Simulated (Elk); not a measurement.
# Cost against accuracy in the optics of MoP

Settings are changed, step by step, from a base run on MoP.

Program: Elk 11.2.3 (patched build). Level of theory: DFT, LDA, all-electron APW+lo, Dirac cores, scalar-relativistic bands, independent-particle optical response without local fields. Results are calculated unless marked as measured.

### Step 1. Set-up

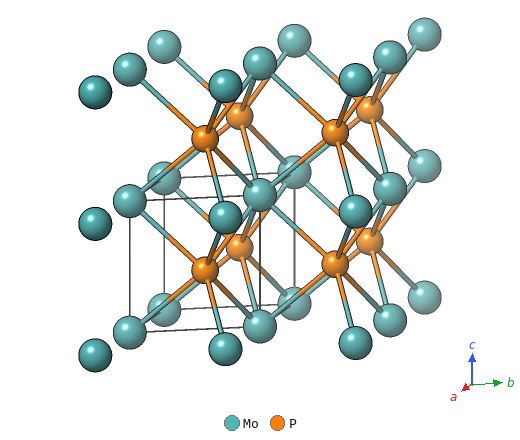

The starting structure, seen slightly off an axis (molybdenum teal, phosphorus orange). 2×2×2 cells are drawn. Bonds to atoms that aren't drawn are left out. Some periodic images of atoms are drawn too.

### Step 2. Ground state

The self-consistent density comes first; it also tells whether there is a gap, which decides the occupations and the need for a Drude term.

This step: DFT, LDA, all-electron APW+lo, Dirac cores, scalar-relativistic bands, ground state (Elk 11.2.3 (patched build)).

Input file elk.in:

```
tasks
  0
  120

xctype
  3

nempty
  12

lorbcnd
  .true.

rgkmax
  7.0

swidth
  0.0018375

maxscl
  100

epsengy
  1e-05

sppath
  './'

avec
  6.090587299672 0.000000000000 0.000000000000
  -3.045293649836 5.274603325483 0.000000000000
  0.000000000000 0.000000000000 6.030116063681

atoms
  2
  'Mo.in'
  1
  0.000000000000 0.000000000000 0.000000000000   0.000 0.000 0.000
  'P.in'
  1
  0.333333333333 0.666666666667 0.500000000000   0.000 0.000 0.000

ngridk
  12 12 10
```

Run with:

```bash
$ OMP_NUM_THREADS=4 elk
```

Numbers of over 12 decimals in the logs are rounded to 6 here.

What it wrote:

```text
┌─────────────────────────┐
│ Elk code version 11.2.3 │
└─────────────────────────┘

All units are atomic (Hartree, Bohr, etc.)

┌─────────────────────────────────────────────────┐
│ Ground-state run starting from atomic densities │
└─────────────────────────────────────────────────┘

Lattice vectors :
   6.090587300       0.000000000       0.000000000
  -3.045293650       5.274603325       0.000000000
   0.000000000       0.000000000       6.030116064

Reciprocal lattice vectors :
   1.031622239      0.5956073774      -0.000000000
[...]
interstitial                :    3.383386698
 muffin-tins (core leakage)
  species : 1 (Mo)
   atom 1                    :    40.36962198     ( -0.4399459378E-05)
  species : 2 (P)
   atom 1                    :    13.24699132     (  0.5751812231E-03)
 total in muffin-tins        :    53.61661330
 total calculated charge     :    56.99809199
 total charge                :    57.00000000
 error                       :   0.1908011677E-02

┌──────────────────────────────┐
│ Self-consistent loop stopped │
└──────────────────────────────┘

Warning : core states of species 2 leak from the muffin-tin :   0.5751812231E-03

Wrote STATE.OUT
[key lines of the parts left out:]
total energy                :     -4386.4962443789
```

Run time: 35 s. Hardware: 4 threads of Arm Neoverse N1, shared host; peak memory 0.09 GiB; 2.2 min of CPU time.

Numbers from this step:

| Property | Result |
| --- | --- |
| total energy | -4386 Ha |
| Fermi energy | 11.90 eV |
| DOS at the Fermi level | 0.8902 states/eV/cell |

There are states at the Fermi level within the smearing, so the occupations stay smeared and the carriers get a Drude term.

### Step 3. Independent particles

With the density converged, the vertical transitions are summed over the zone.

This step: DFT, LDA, all-electron APW+lo, Dirac cores, scalar-relativistic bands, independent-particle optical response without local fields (Elk 11.2.3 (patched build)).

Changes to elk.in since step 2:

```diff
@@ -1,4 +1,10 @@
 tasks
-  0
-  120
+  121
+
+optcomp
+  1 1
+  3 3
+
+intraband
+  .true.
 
@@ -17,9 +23,7 @@
 swidth
-  0.0018375
+  0.0055124
 
-maxscl
-  100
-
-epsengy
-  1e-05
+wplot
+  400 100 0
+  0.0 0.58799
```

Run with:

```bash
$ OMP_NUM_THREADS=4 elk
```

What it wrote:

```text
┌─────────────────────────────────┐
│ Elk code version 11.2.3 started │
└─────────────────────────────────┘

┌────────────────────┐
│ Current task : 121 │
└────────────────────┘
Info(checkmt): changed muffin-tin radius of species 1 (Mo) from   2.6000 to   2.4819
Info(checkmt): changed muffin-tin radius of species 2 (P) from   2.2000 to   2.1001

Info(dielectric):
 dielectric tensor written to EPSILON_ij.OUT
 optical conductivity written to SIGMA_ij.OUT
 plasma frequency written to PLASMA_ij.OUT
 for components
  i = 1, j = 1
  i = 3, j = 3

┌──────────────────┐
│ Elk code stopped │
└──────────────────┘
```

Run time: 4.8 s. Hardware: 4 threads; peak memory 0.04 GiB; 19 s of CPU time.

Numbers from this step:

| Item | Value |
| --- | --- |
| Drude plasma energy, first axis | 5.263 eV |

The Im ε has structure finer than the step of the table below, so its rows give means over 1 eV, whole bins alone (the curve runs from 0.32 to 16.0 eV). Peaks (eV: height): E ∥ x 2.6: 19.4, 6.1: 15.8; E ∥ z 1.8: 21.7, 2.9: 18.9, 5.4: 27.0.

Sum at mesh points, not converged in k. Im ε against photon energy; means over each step:

```
photon energy (eV)  E ∥ x  E ∥ z
                 1   16.9   11.8
                 2   15.1   16.0
                 3   15.2   16.4
                 4   8.71   12.8
                 5   12.6   23.5
                 6   14.7   15.4
                 7   11.6   8.64
                 8   5.78   6.62
                 9   4.44   6.34
                10   5.41   4.34
                11   4.58   3.49
                12   4.01   2.69
                13   2.75   2.24
                14   1.71   1.23
                15   1.05  0.768
```

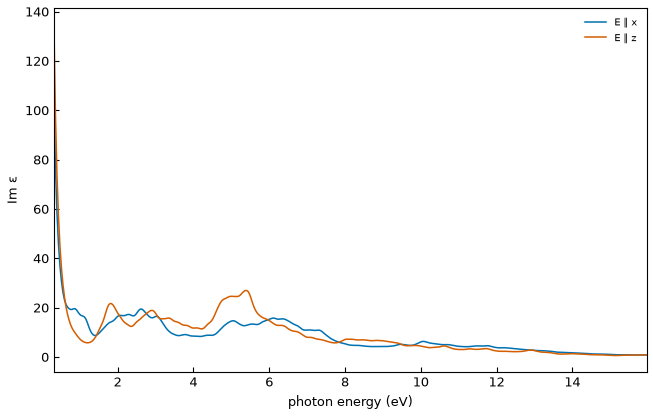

Im ε, plotted against photon energy.

### Step 4. Ground state with PBE

The potential changes, so the ground state is converged anew from the last density.

This step: DFT, PBE, all-electron APW+lo, Dirac cores, scalar-relativistic bands, ground state (Elk 11.2.3 (patched build)).

Changes to elk.in since step 3:

```diff
@@ -1,13 +1,7 @@
 tasks
-  121
-
-optcomp
-  1 1
-  3 3
-
-intraband
-  .true.
+  1
+  120
 
 xctype
-  3
+  20
 
@@ -23,7 +17,9 @@
 swidth
-  0.0055124
+  0.0018375
 
-wplot
-  400 100 0
-  0.0 0.58799
+maxscl
+  100
+
+epsengy
+  1e-05
```

Run with:

```bash
$ OMP_NUM_THREADS=4 elk
```

What it wrote:

```text
 Hartree                     :      1290.6448845353
 Madelung                    :     -5312.0089490456
 xc potential                :     -189.59788947846
 exchange                    :     -144.29219199949
 correlation                 :     -2.824076
 electron entropic           :    -0.26731677820588E-03
 total energy                :     -4390.1514955159

Density of states at Fermi energy :    24.22100648
 (states/Hartree/unit cell)

Estimated indirect band gap :   0.1537928768E-02
 from k-point 146 to k-point 94
[...]
interstitial                :    3.399915896
 muffin-tins (core leakage)
  species : 1 (Mo)
   atom 1                    :    40.35553035     (  0.4732273844E-06)
  species : 2 (P)
   atom 1                    :    13.24455375     (  0.5693546679E-03)
 total in muffin-tins        :    53.60008410
 total calculated charge     :    56.99810945
 total charge                :    57.00000000
 error                       :   0.1890549473E-02

┌──────────────────────────────┐
│ Self-consistent loop stopped │
└──────────────────────────────┘

Warning : core states of species 2 leak from the muffin-tin :   0.5693546679E-03

Wrote STATE.OUT
[key lines of the parts left out:]
total energy                :     -4391.7340690342
```

Run time: 41 s. Hardware: 4 threads; peak memory 0.1 GiB; 2.5 min of CPU time.

Numbers from this step:

| Item | Value |
| --- | --- |
| total energy | -4392 Ha |
| Fermi energy | 12.15 eV |
| DOS at the Fermi level | 0.8754 states/eV/cell |

### Step 5. Functional PBE

The cell stays as it is, so only the potential changes with the functional.

This step: DFT, PBE, all-electron APW+lo, Dirac cores, scalar-relativistic bands, independent-particle optical response without local fields (Elk 11.2.3 (patched build)).

Changes to elk.in since step 4:

```diff
@@ -1,4 +1,10 @@
 tasks
-  1
-  120
+  121
+
+optcomp
+  1 1
+  3 3
+
+intraband
+  .true.
 
@@ -17,9 +23,7 @@
 swidth
-  0.0018375
+  0.0055124
 
-maxscl
-  100
-
-epsengy
-  1e-05
+wplot
+  400 100 0
+  0.0 0.58799
```

Run with:

```bash
$ OMP_NUM_THREADS=4 elk
```

What it wrote:

```text
┌─────────────────────────────────┐
│ Elk code version 11.2.3 started │
└─────────────────────────────────┘

Info(readinput): the functional depends on the density's gradient
 muffin-tin radial points multiplied by    2.00000
 (not where nrmtscf is given)

┌────────────────────┐
│ Current task : 121 │
└────────────────────┘
Info(checkmt): changed muffin-tin radius of species 1 (Mo) from   2.6000 to   2.4819
Info(checkmt): changed muffin-tin radius of species 2 (P) from   2.2000 to   2.1001

Info(dielectric):
 dielectric tensor written to EPSILON_ij.OUT
 optical conductivity written to SIGMA_ij.OUT
 plasma frequency written to PLASMA_ij.OUT
 for components
  i = 1, j = 1
  i = 3, j = 3

┌──────────────────┐
│ Elk code stopped │
└──────────────────┘
```

The job ended after 4.9 s (4 threads; peak memory 0.04 GiB; 19 s of CPU time).

This step gave:

* Drude plasma energy, first axis: 5.239 eV

The runs together, line E ∥ x. The Im ε, E ∥ x by photon energy; read off at these points:

```
photon energy (eV)  base run  functional PBE
               1.0      17.3            17.0
               2.0      16.5            16.3
               2.6      19.4            19.0
               3.0      16.4            15.9
               4.0      8.50            8.55
               5.0      14.6            14.3
               6.0      15.3            14.9
               6.1      15.8            15.5
               6.2      15.4            15.5
               7.0      10.9            10.8
               8.0      5.38            5.44
               9.0      4.30            4.31
              10.0      6.12            6.00
              11.0      4.34            4.39
              12.0      3.82            3.93
              13.0      2.72            2.76
              14.0      1.76            1.78
              15.0      1.07            1.09
```

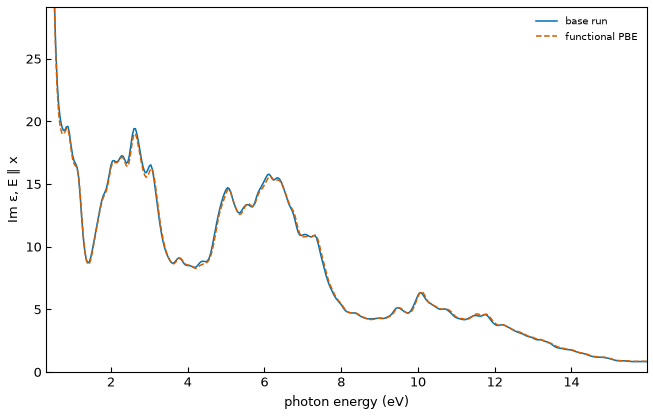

Im ε, E ∥ x, plotted against photon energy. Below 1 eV the curve runs off the scale.

The Drude plasma energy along the first axis goes from 5.26 to 5.24 eV, at about the same cost with the bands' step included (this step alone took 4.9 s, against 4.8 s).

### Step 6. Ground state with TB-mBJ

This step: DFT, mBJ, all-electron APW+lo, Dirac cores, scalar-relativistic bands, ground state (Elk 11.2.3 (patched build)).

Changes to elk.in since step 5:

```diff
@@ -1,13 +1,10 @@
 tasks
-  121
-
-optcomp
-  1 1
-  3 3
-
-intraband
-  .true.
+  1
+  120
 
 xctype
-  20
+  100 208 12
+
+metagga
+  .true.
 
@@ -23,7 +20,9 @@
 swidth
-  0.0055124
+  0.0018375
 
-wplot
-  400 100 0
-  0.0 0.58799
+maxscl
+  100
+
+epsengy
+  1e-05
```

Run with:

```bash
$ OMP_NUM_THREADS=4 elk
```

What it wrote:

```text
    :     -195.34875658333
 exchange                    :      0.000000
 correlation                 :      0.000000
 electron entropic           :    -0.26390192229757E-03
 total energy                :     -4240.9043117667

Density of states at Fermi energy :    23.79113246
 (states/Hartree/unit cell)

Estimated indirect band gap :   0.1828280772E-02
 from k-point 146 to k-point 139
Estimated direct band gap   :   0.2753815163E-01
 at k-point 31

Charges :
 core                        :    38.00000000
[...]
muffin-tins (core leakage)
  species : 1 (Mo)
   atom 1                    :    40.39927794     (  0.6983793952E-06)
  species : 2 (P)
   atom 1                    :    13.23661228     (  0.5098658617E-03)
 total in muffin-tins        :    53.63589023
 total calculated charge     :    56.99804882
 total charge                :    57.00000000
 error                       :   0.1951184691E-02

Tran-Blaha '09 constant c :    1.135896156

┌──────────────────────────────┐
│ Self-consistent loop stopped │
└──────────────────────────────┘

Warning : core states of species 2 leak from the muffin-tin :   0.5098658617E-03

Wrote STATE.OUT
[key lines of the parts left out:]
total energy                :     -4244.3953427481
```

It took 3.1 min on 4 threads; peak memory 0.17 GiB; 11 min of CPU time.

Numbers from this step:

| Quantity | Value |
| --- | --- |
| Fermi energy | 11.98 eV |
| DOS at the Fermi level | 0.8386 states/eV/cell |

### Step 7. Functional TB-mBJ

TB-mBJ opens gaps towards measured values at semilocal cost, and tends to narrow the bands.

This step: DFT, mBJ, all-electron APW+lo, Dirac cores, scalar-relativistic bands, independent-particle optical response without local fields (Elk 11.2.3 (patched build)).

Changes to elk.in since step 6:

```diff
@@ -1,4 +1,10 @@
 tasks
-  1
-  120
+  121
+
+optcomp
+  1 1
+  3 3
+
+intraband
+  .true.
 
@@ -20,9 +26,7 @@
 swidth
-  0.0018375
+  0.0055124
 
-maxscl
-  100
-
-epsengy
-  1e-05
+wplot
+  400 100 0
+  0.0 0.58799
```

Run with:

```bash
$ OMP_NUM_THREADS=4 elk
```

What it wrote:

```text
┌─────────────────────────────────┐
│ Elk code version 11.2.3 started │
└─────────────────────────────────┘

Info(readinput): parameters set by metagga option
 lmaxi : 2
 gmaxvr :    16.00000000
 nrmtscf :    3.000000000
 msmgmt : 4
 epspot :    1000000.000
 epsengy :   0.1000000000E-05
 rminall :   0.1000000000E-04

┌────────────────────┐
│ Current task : 121 │
└────────────────────┘
Info(checkmt): changed muffin-tin radius of species 1 (Mo) from   2.6000 to   2.4819
Info(checkmt): changed muffin-tin radius of species 2 (P) from   2.2000 to   2.1001

Info(dielectric):
 dielectric tensor written to EPSILON_ij.OUT
 optical conductivity written to SIGMA_ij.OUT
 plasma frequency written to PLASMA_ij.OUT
 for components
  i = 1, j = 1
  i = 3, j = 3

┌──────────────────┐
│ Elk code stopped │
└──────────────────┘
```

The job ended after 5 s (4 threads; peak memory 0.04 GiB; 20 s of CPU time).

Read-outs, printed or worked out from the files:

* Drude plasma energy, first axis: 5.087 eV

TB-mBJ gaps from this build of Elk lie 0.1 to 0.25 eV off published all-electron values in test cases.

The Im ε, E ∥ x has structure finer than the step of the table below, so its rows give means over 1 eV, whole bins alone (the curve runs from 0.32 to 16.0 eV). Peaks (eV: height): base run 2.6: 19.4, 6.1: 15.8; functional TB-mBJ 0.9: 18.2, 2.2: 20.8, 6.4: 15.7.

The runs together, line E ∥ x. Im ε, E ∥ x against photon energy; means over each step:

```
photon energy (eV)  base run  functional TB-mBJ
                 1      16.9               15.3
                 2      15.1               15.5
                 3      15.2               14.2
                 4      8.71               8.37
                 5      12.6               12.5
                 6      14.7               14.7
                 7      11.6               11.6
                 8      5.78               5.92
                 9      4.44               4.10
                10      5.41               4.94
                11      4.58               4.74
                12      4.01               4.07
                13      2.75               2.93
                14      1.71               1.86
                15      1.05               1.14
```

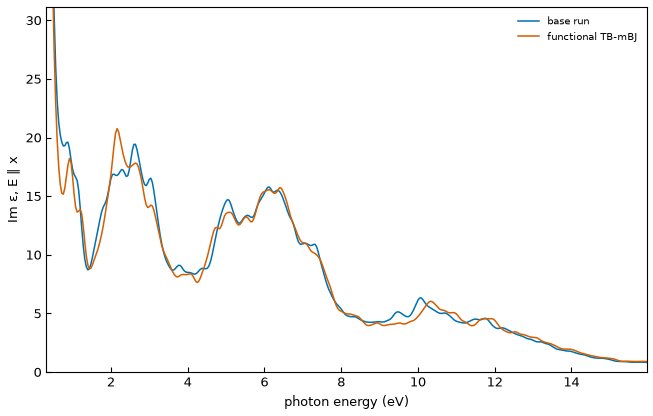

Im ε, E ∥ x against photon energy. Below 1 eV the curve runs off the scale.

The Drude plasma energy along the first axis goes from 5.26 to 5.09 eV, at 4.8 times the base run's time with the bands' step included (this step alone took 5 s, against 4.8 s).

(Continued in part 2 of 2.)

[Machine, clock and banner lines and Python warnings are left out of the logs.]

[Logs are printed without paths, hosts, clocks, repeated set-up lines and the standing remarks that a program may print on its own settings, such as how far it seeks lower states.]

[Hosts, paths, dates, database ids (printed as entryN), source tags and the programs' standing remarks are cut or masked in the printed files.]
